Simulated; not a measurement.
# Cs₃Pb₂Br₇: electron bands

A slab with the composition Cs₃Pb₂Br₇, 12.1 Å thick, with a = 5.870 Å in the plane. The plot shows bands computed with PBE (a plane-wave cutoff of 420 eV and 6 × 6 × 1 k-points). Zero is the top of the valence band.

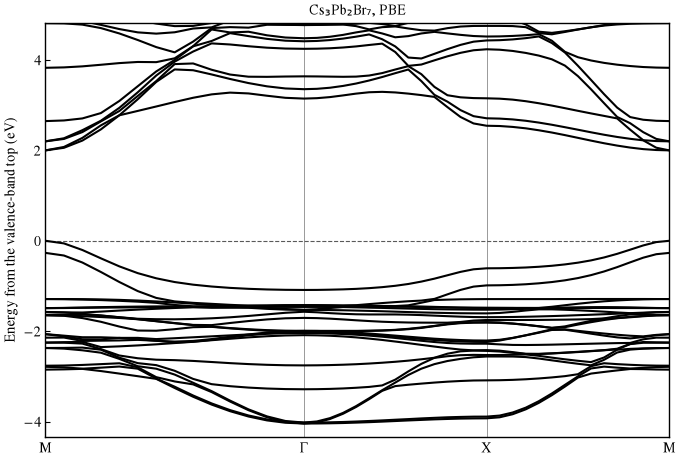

**Where on the path is the highest filled state?** At M.

**Where is the bottom of the conduction band?** At M.

**Is the gap on this path direct, and how large is it?** Direct, 2.00 eV.

Gaps from PBE tend to fall short of measured ones, often by a third or more. Spin–orbit coupling is left out.

Measured cost: 50 s on 4 threads of Arm Neoverse V2, shared host (SCF, fields at the nuclei and bands, PBE, Cs3Pb2Br7, 12 atoms, k-mesh 6×6×1, cutoff 420 eV).
